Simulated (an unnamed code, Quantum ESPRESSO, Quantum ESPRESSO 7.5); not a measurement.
**Fe: work function by face**

Which face of Fe holds its electrons most tightly, and does packing explain the order?

Method: plane-wave DFT, PBE, GBRV ultrasoft pseudopotentials (geometry and cross-check by the unnamed code with PAW datasets; geometry under PBE), in Quantum ESPRESSO 7.5.

Experimental background.

“Anisotropic work function of elemental crystals” (2019, arxiv:1902.07811) quotes from earlier work for Fe (clean single-crystal faces): work function of (110) (clean (110) face) 5.12 eV; work function of (100) (clean (100) face) 4.75 eV; work function of (111) (clean (111) face) 4.81 eV.

Report form: the programs' logs are mostly left out.

### 1. Starting point

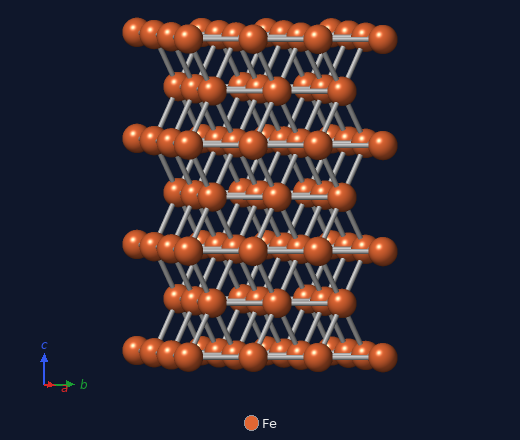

The starting structure, seen from the side, with the c axis up (iron orange). 3×3×1 cells are drawn. Some periodic images of atoms are drawn too.

The cell holds 7 atoms: 7 Fe. Cell: a = 2.485 Å, b = 2.485 Å, c = 28.176 Å, α = 90.0°, β = 90.0°, γ = 70.5°. It derives from Fe. Vacuum lies along c.

### 2. Geometry from the unnamed code of (110)

The geometry comes first, from a plane-wave PAW code, so that the later runs on this slab share one structure.

File input.yaml:

```yaml
crystal:
  lattice:
    - [2.029396462, -1.435, 0.0]
    - [2.029396462, 1.435, 0.0]
    - [0.0, 0.0, 28.176378772]
  atoms:
    - { symbol: Fe, position: [0.0, 0.0, 0.2839257686], spin: 2.5 }
    - { symbol: Fe, position: [0.5, 0.5, 0.3559505124], spin: 2.5 }
    - { symbol: Fe, position: [0.0, 0.0, 0.4279752562], spin: 2.5 }
    - { symbol: Fe, position: [0.5, 0.5, 0.5], spin: 2.5 }
    - { symbol: Fe, position: [0.0, 0.0, 0.5720247438], spin: 2.5 }
    - { symbol: Fe, position: [0.5, 0.5, 0.6440494876], spin: 2.5 }
    - { symbol: Fe, position: [0.0, 0.0, 0.7160742314], spin: 2.5 }
magnetization:
  spin_polarized: true
kpoints:
  mp_grid: { grid: [12, 12, 1] }
hamiltonian:
  xc: pbe
scf:
  occupations: { method: fermi_dirac, width: 0.1 }
  convergence: { dr2_threshold: 1.0e-08 }
efield:
  axis: 3
  dipole_correction: true
  ramp_position: 0.97
  ramp_width: 0.04
relax:
  f_tol: 0.01
  constraints: [{ sites: [2, 3, 4] }]
output:
  write_potential: true
  write_density: true
  volumetric_format: npy
```

Run with:

```
$ dft run input.yaml --threads 4 --pin off --max-ram 16384MiB --backend cpu --events-out ev --progress --plain --runs-dir out
```

The job ended after 2.1 min (4 threads of Arm Neoverse V2, shared host; peak memory 1.1 GiB).

Step by step:

```csv
step,energy less that of the first step (eV),largest force component (eV/Å)
1,0.0000,0.2631
2,-0.0162,0.1485
3,-0.0230,0.0029
```

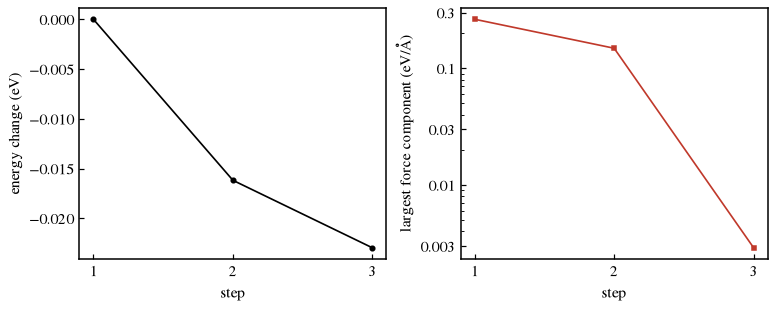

Energy and largest force along the relaxation.

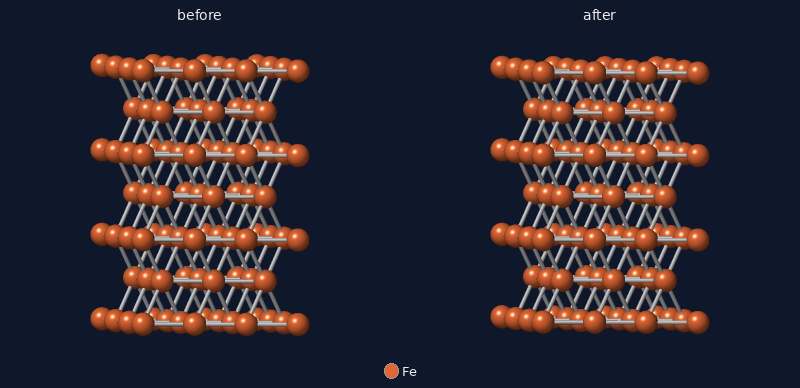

Before and after, at one scale.

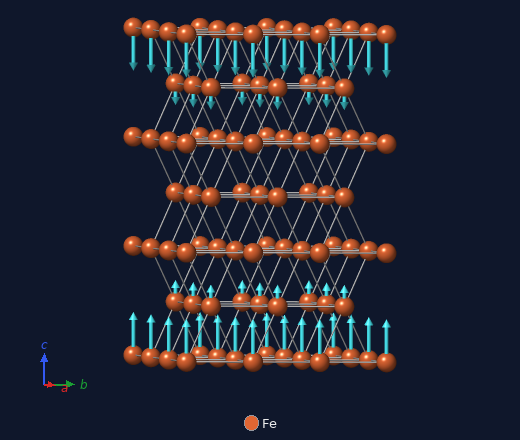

Displacements in the relaxation, exaggerated; the longest in the cell stands for 0.10 Å. 3×3×1 cells are drawn. Some periodic images of atoms are drawn too.

The atoms that moved most (Å):

```
atom     dx     dy      dz  length
 Fe7  0.000  0.000  -0.097   0.097
 Fe1  0.000  0.000   0.097   0.097
 Fe6  0.000  0.000  -0.038   0.038
 Fe2  0.000  0.000   0.038   0.038
```

The relaxation lowers the energy by 3 meV an atom. Held were the atoms numbered 3, 4 and 5; the forces quoted are those on the free ones.

This step gave:

```
free energy                     : -31361.6819 eV
energy at zero smearing         : -31361.5590 eV
smearing term TS                : 0.2458 eV
Fermi energy                    : 6.669 eV
magnetization                   : 16.53 μB
absolute magnetization          : 17.32 μB
site moments                    : 2.595, 2.321, 2.276, 2.295, 2.276, 2.321, 2.595 μB
symmetry operations             : 4
work function of the upper face : 4.723 eV
work function of the lower face : 4.723 eV
dipole along the normal         : 6.04e-6 e·Å
```

### 3. SCF with pw.x of (110), PBE

Both faces of the slab are alike, so a plain periodic cell serves and symmetry is kept.

Level of this step: plane-wave DFT, PBE, GBRV ultrasoft pseudopotentials (Quantum ESPRESSO 7.5).

File 110.pbe.in:

```
&control
  prefix = '110.pbe'
  outdir = './out'
  pseudo_dir = './pseudo'
  calculation = 'scf'
  tprnfor = .true.
/
&system
  ibrav = 0
  nat = 7
  ntyp = 1
  ecutwfc = 40
  ecutrho = 200
  occupations = 'smearing'
  smearing = 'mv'
  degauss = 0.02
  nspin = 2
  starting_magnetization(1) = 0.42
/
&electrons
  conv_thr = 1e-07
  mixing_beta = 0.4
  electron_maxstep = 120
  mixing_mode = 'local-TF'
/
ATOMIC_SPECIES
  Fe  55.8450  fe_pbe_v1.5.uspp.F.UPF
CELL_PARAMETERS angstrom
  2.02939646200000 -1.43500000000000 0.00000000000000
  2.02939646200000 1.43500000000000 0.00000000000000
  0.00000000000000 0.00000000000000 28.17637877200000
ATOMIC_POSITIONS crystal
  Fe  0.000000000000 0.000000000000 0.287385427673
  Fe  0.500000000000 0.500000000000 0.357299332315
  Fe  0.000000000000 0.000000000000 0.427975256200
  Fe  0.500000000000 0.500000000000 0.500000000000
  Fe  0.000000000000 0.000000000000 0.572024743800
  Fe  0.500000000000 0.500000000000 0.642700601763
  Fe  0.000000000000 0.000000000000 0.712614468973
K_POINTS automatic
  12 12 1 0 0 0
```

Run with:

```
$ OMP_NUM_THREADS=1 mpirun -n 4 pw.x -nk 4 -in 110.pbe.in > 110.pbe.out
```

Numbers from this step:

```
free energy            : -23841.1437 eV
Fermi energy           : 6.498 eV
magnetization          : 16.79 μB
absolute magnetization : 17.67 μB
site moments           : 2.656, 2.380, 2.312, 2.311, 2.312, 2.380, 2.656 μB
```

### 4. Potential by pp.x of (110)

The vacuum level is read from the electrostatic potential (plot_num = 11), averaged over planes.

File 110.pbe.pot.in:

```
&inputpp
  prefix = '110.pbe'
  outdir = './out'
  filplot = '110.pbe.pot.dat'
  plot_num = 11
/
```

Run with:

```
$ OMP_NUM_THREADS=1 mpirun -n 4 pp.x -in 110.pbe.pot.in > 110.pbe.pot.out
```

Read from the output:

* work function of the upper face: 4.744 eV
* slope of the potential above: 3.21e-4 eV/Å
* upper vacuum line continued to the top atoms, over the Fermi level: 4.742 eV
* work function of the lower face: 4.744 eV
* slope of the potential below: -3.53e-4 eV/Å
* lower vacuum line continued to the bottom atoms, over the Fermi level: 4.742 eV

The potential energy, planar mean oscillates, so the rows of the table below give means over windows of 2 Å about each position, cut where the curve ends. Its maxima inside the range that stand out by 2 % of the span (Å: eV): 9.0: -1.41, 11.0: -1.10, 13.0: -0.749, 15.1: -0.750, 17.1: -1.10, 19.1: -1.41. Its minima: 8.1: -24.6, 10.1: -24.4, 12.1: -24.3, 14.1: -24.4, 16.1: -24.3, 18.1: -24.4, 20.1: -24.6.

Electrostatic potential energy of an electron; zero at the Fermi level. Potential energy, planar mean against z; means over each step:

```
z (Å)  potential energy, planar mean (eV)
 1.00                                4.74
 3.00                                4.74
 5.00                                4.68
 7.00                               -2.59
 9.00                               -11.7
11.00                               -11.4
13.00                               -10.8
15.00                               -10.8
17.00                               -11.4
19.00                               -11.7
21.00                               -5.09
23.00                                4.65
25.00                                4.74
27.00                                4.74
```

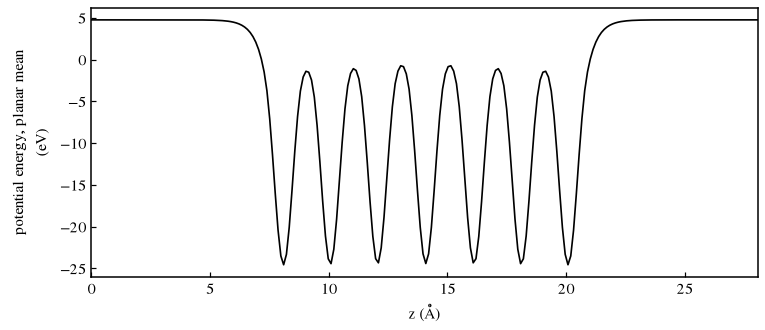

Potential energy, planar mean, plotted against z.

### 5. SCF with pw.x of (110), LDA

The same atoms under a second functional.

Level of this step: plane-wave DFT, LDA, GBRV ultrasoft pseudopotentials (Quantum ESPRESSO 7.5).

110.lda.in, as its differences from the input of step 3:

```diff
@@ -1,3 +1,3 @@
 &control
-  prefix = '110.pbe'
+  prefix = '110.lda'
   outdir = './out'
@@ -26,3 +26,3 @@
 ATOMIC_SPECIES
-  Fe  55.8450  fe_pbe_v1.5.uspp.F.UPF
+  Fe  55.8450  fe_lda_v1.5.uspp.F.UPF
 CELL_PARAMETERS angstrom
```

Run with:

```
$ OMP_NUM_THREADS=1 mpirun -n 4 pw.x -nk 4 -in 110.lda.in > 110.lda.out
```

This step gave:

* free energy: -23836.4763 eV
* Fermi energy: 6.134 eV
* magnetization: 16.42 μB
* absolute magnetization: 16.9 μB
* site moments: 2.551, 2.293, 2.233, 2.244, 2.233, 2.293, 2.551 μB

### 6. Electrostatic potential of (110)

File 110.lda.pot.in:

```
&inputpp
  prefix = '110.lda'
  outdir = './out'
  filplot = '110.lda.pot.dat'
  plot_num = 11
/
```

Run with:

```
$ OMP_NUM_THREADS=1 mpirun -n 4 pp.x -in 110.lda.pot.in > 110.lda.pot.out
```

Numbers from this step:

| Property | Result |
| --- | --- |
| work function of the upper face | 5.068 eV |
| slope of the potential above | 1.83e-4 eV/Å |
| upper vacuum line continued to the top atoms, over the Fermi level | 5.067 eV |
| work function of the lower face | 5.067 eV |
| slope of the potential below | -2.56e-4 eV/Å |
| lower vacuum line continued to the bottom atoms, over the Fermi level | 5.066 eV |

On (110) the work function under LDA lies +0.32 eV from PBE's.

### 7. Relaxation with the unnamed code of (100)

Level of this step: plane-wave DFT, PBE, unnamed-code PAW (unnamed code).

System of this step: Fe(100), 5 layers. The cell holds 5 atoms: 5 Fe. Its edges and angles: a = 2.870 Å, b = 2.870 Å, c = 21.740 Å, α = 90.0°, β = 90.0°, γ = 90.0°. It derives from Fe. Vacuum lies along c.

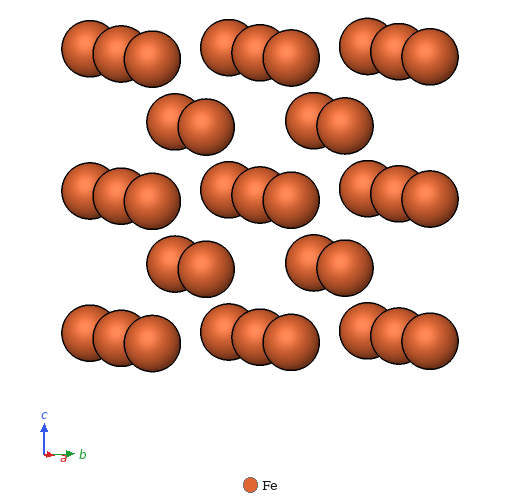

The cell of this step (iron orange). 2×2×1 cells are drawn. Some periodic images of atoms are drawn too.

input.yaml, the sections that differ from step 2:

```yaml
crystal:
  lattice:
    - [2.87, 0.0, 0.0]
    - [0.0, 2.87, 0.0]
    - [0.0, 0.0, 21.74]
  atoms:
    - { symbol: Fe, position: [0.0, 0.0, 0.3679852806], spin: 2.5 }
    - { symbol: Fe, position: [0.5, 0.5, 0.4339926403], spin: 2.5 }
    - { symbol: Fe, position: [0.0, 0.0, 0.5], spin: 2.5 }
    - { symbol: Fe, position: [0.5, 0.5, 0.5660073597], spin: 2.5 }
    - { symbol: Fe, position: [0.0, 0.0, 0.6320147194], spin: 2.5 }
kpoints:
  mp_grid: { grid: [10, 10, 1] }
relax:
  f_tol: 0.01
  constraints: [{ sites: [2] }]
# magnetization, hamiltonian, scf, efield, output: as in step 2
```

Run with:

```
$ dft run input.yaml --threads 4 --pin off --max-ram 16384MiB --backend cpu --events-out ev --progress --plain --runs-dir out
```

It took 57 s on 4 threads; peak memory 0.69 GiB; 3.6 min of CPU time.

The steps of the relaxation:

```
step  energy less that of the first step (eV)  largest force component (eV/Å)
   1                                   0.0000                          0.4526
   2                                  -0.0294                          0.2533
   3                                  -0.0414                          0.0227
   4                                  -0.0415                          0.0003
```

Forces are held to the 8 operations that the run works with; a distortion that breaks them can't arise in this run.

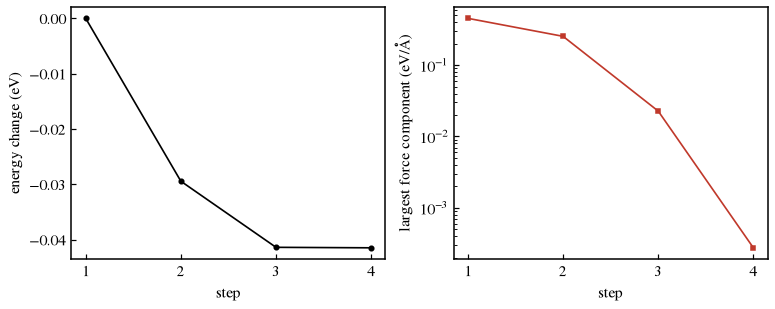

Energy and largest force along the relaxation.

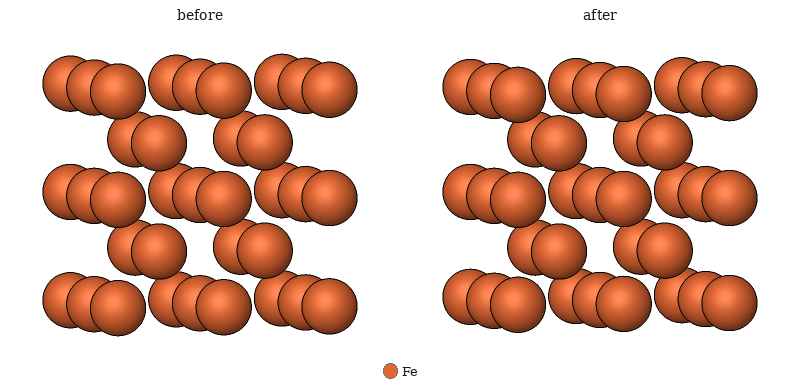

The structure before and after the relaxation, drawn at the same scale.

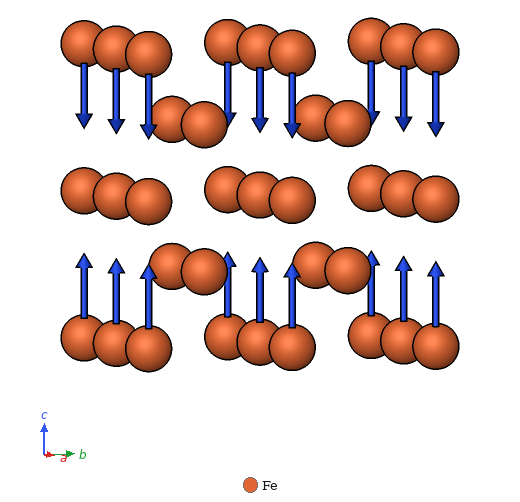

Displacements in the relaxation, exaggerated; the longest in the cell stands for 0.09 Å. 2×2×1 cells are drawn. Some periodic images of atoms are drawn too.

The atoms that moved most (Å):

```
atom     dx     dy      dz  length
 Fe1  0.000  0.000   0.088   0.088
 Fe5  0.000  0.000  -0.088   0.088
```

The relaxed structure:

```cif
data_structure
_symmetry_space_group_name_H-M 'P 1'
_symmetry_Int_Tables_number 1
_cell_length_a 2.8700
_cell_length_b 2.8700
_cell_length_c 21.7400
_cell_angle_alpha 90.000
_cell_angle_beta 90.000
_cell_angle_gamma 90.000
_cell_volume 179.07
loop_
_atom_site_label
_atom_site_type_symbol
_atom_site_fract_x
_atom_site_fract_y
_atom_site_fract_z
_atom_site_occupancy
Fe1 Fe 0.00000 0.00000 0.37204 1
Fe2 Fe 0.50000 0.50000 0.43401 1
Fe3 Fe 0.00000 0.00000 0.50000 1
Fe4 Fe 0.50000 0.50000 0.56599 1
Fe5 Fe 0.00000 0.00000 0.62796 1
```

The relaxation lowers the energy by 8 meV an atom. Held were the atoms numbered 3; the forces quoted are those on the free ones.

Numbers from this step:

| Quantity | Value |
| --- | --- |
| free energy | -22399.9218 eV |
| energy at zero smearing | -22399.8321 eV |
| smearing term TS | 0.1793 eV |
| Fermi energy | 3.434 eV |
| magnetization | 13.17 μB |
| absolute magnetization | 13.71 μB |
| site moments | 2.923, 2.313, 2.532, 2.313, 2.923 μB |
| symmetry operations | 8 |
| work function of the upper face | 3.852 eV |
| work function of the lower face | 3.852 eV |
| dipole along the normal | 4.12e-7 e·Å |

### 8. Self-consistent run of (100), PBE

Level of this step: plane-wave DFT, PBE, GBRV ultrasoft pseudopotentials (Quantum ESPRESSO 7.5).

File 100.pbe.in:

```
&control
  prefix = '100.pbe'
  outdir = './out'
  pseudo_dir = './pseudo'
  calculation = 'scf'
  tprnfor = .true.
/
&system
  ibrav = 0
  nat = 5
  ntyp = 1
  ecutwfc = 40
  ecutrho = 200
  occupations = 'smearing'
  smearing = 'mv'
  degauss = 0.02
  nspin = 2
  starting_magnetization(1) = 0.42
/
&electrons
  conv_thr = 1e-07
  mixing_beta = 0.4
  electron_maxstep = 120
  mixing_mode = 'local-TF'
/
ATOMIC_SPECIES
  Fe  55.8450  fe_pbe_v1.5.uspp.F.UPF
CELL_PARAMETERS angstrom
  2.87000000000000 0.00000000000000 0.00000000000000
  0.00000000000000 2.87000000000000 0.00000000000000
  0.00000000000000 0.00000000000000 21.74000000000000
ATOMIC_POSITIONS crystal
  Fe  0.000000000000 0.000000000000 0.372043370179
  Fe  0.500000000000 0.500000000000 0.434014825566
  Fe  0.000000000000 0.000000000000 0.500000000000
  Fe  0.500000000000 0.500000000000 0.565985187776
  Fe  -0.000000000000 0.000000000000 0.627956650436
K_POINTS automatic
  10 10 1 0 0 0
```

Run with:

```
$ OMP_NUM_THREADS=1 mpirun -n 4 pw.x -nk 4 -in 100.pbe.in > 100.pbe.out
```

Numbers from this step:

```
free energy            : -17028.2131 eV
Fermi energy           : 3.349 eV
magnetization          : 13.52 μB
absolute magnetization : 14.1 μB
site moments           : 2.970, 2.412, 2.620, 2.412, 2.970 μB
```

### 9. Potential by pp.x of (100)

File 100.pbe.pot.in:

```
&inputpp
  prefix = '100.pbe'
  outdir = './out'
  filplot = '100.pbe.pot.dat'
  plot_num = 11
/
```

Run with:

```
$ OMP_NUM_THREADS=1 mpirun -n 4 pp.x -in 100.pbe.pot.in > 100.pbe.pot.out
```

This step gave:

- work function of the upper face: 3.850 eV
- slope of the potential above: 3.75e-4 eV/Å
- upper vacuum line continued to the top atoms, over the Fermi level: 3.848 eV
- work function of the lower face: 3.850 eV
- slope of the potential below: -2.58e-4 eV/Å
- lower vacuum line continued to the bottom atoms, over the Fermi level: 3.848 eV

The potential energy, planar mean oscillates, so the rows of the table below give means over windows of 1.47 Å about each position, cut where the curve ends. Its maxima inside the range that stand out by 2 % of the span (Å: eV): 8.7: -7.20, 10.2: -5.63, 11.5: -5.63, 13.0: -7.20. Its minima: 8.2: -16.9, 9.4: -16.9, 10.9: -16.9, 12.3: -16.9, 13.6: -16.9.

Electrostatic potential energy of an electron; zero at the Fermi level. The potential energy, planar mean by z; means over each step:

```csv
z (Å),"potential energy, planar mean (eV)"
0.73,3.85
2.21,3.85
3.68,3.85
5.15,3.80
6.62,2.34
8.09,-10.9
9.55,-11.3
11.03,-11.1
12.50,-11.7
13.97,-9.13
15.44,3.12
16.91,3.83
18.38,3.85
19.85,3.85
21.32,3.85
```

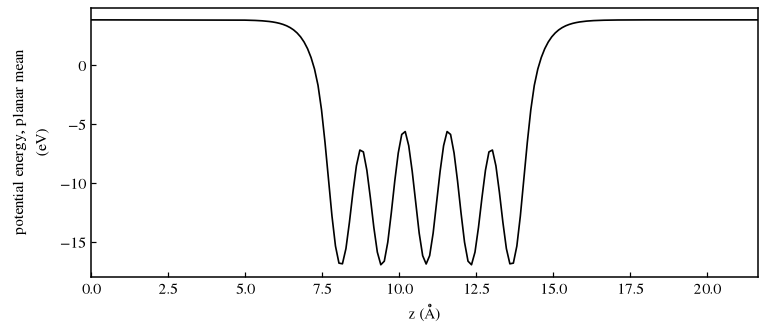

Potential energy, planar mean, plotted against z.

### 10. Ground state of (100), LDA

Level of this step: plane-wave DFT, LDA, GBRV ultrasoft pseudopotentials (Quantum ESPRESSO 7.5).

100.lda.in, as its differences from the input of step 8:

```diff
@@ -1,3 +1,3 @@
 &control
-  prefix = '100.pbe'
+  prefix = '100.lda'
   outdir = './out'
@@ -26,3 +26,3 @@
 ATOMIC_SPECIES
-  Fe  55.8450  fe_pbe_v1.5.uspp.F.UPF
+  Fe  55.8450  fe_lda_v1.5.uspp.F.UPF
 CELL_PARAMETERS angstrom
```

Run with:

```
$ OMP_NUM_THREADS=1 mpirun -n 4 pw.x -nk 4 -in 100.lda.in > 100.lda.out
```

Numbers from this step:

- free energy: -17024.4289 eV
- Fermi energy: 2.952 eV
- magnetization: 13.26 μB
- absolute magnetization: 13.56 μB
- site moments: 2.903, 2.324, 2.508, 2.324, 2.903 μB

### 11. Electrostatic potential of (100)

File 100.lda.pot.in:

```
&inputpp
  prefix = '100.lda'
  outdir = './out'
  filplot = '100.lda.pot.dat'
  plot_num = 11
/
```

Run with:

```
$ OMP_NUM_THREADS=1 mpirun -n 4 pp.x -in 100.lda.pot.in > 100.lda.pot.out
```

Numbers from this step:

- work function of the upper face: 4.221 eV
- slope of the potential above: 2.52e-4 eV/Å
- upper vacuum line continued to the top atoms, over the Fermi level: 4.219 eV
- work function of the lower face: 4.221 eV
- slope of the potential below: -1.62e-4 eV/Å
- lower vacuum line continued to the bottom atoms, over the Fermi level: 4.220 eV

On (100) the work function under LDA lies +0.37 eV from PBE's.

(Part 1 of 2 ends here.)

[Logs are printed without paths, hosts, clocks, repeated set-up lines and the standing remarks that a program may print on its own settings, such as how far it seeks lower states.]

[Hosts, paths, dates, database ids (printed as entryN), source tags and the programs' standing remarks are cut or masked in the printed files.]

[Maps of the electrostatic potential energy from the unnamed code leave out the sawtooth potential of an applied field or a dipole correction, so their vacuum need not be flat; planar profiles and work functions include it.]
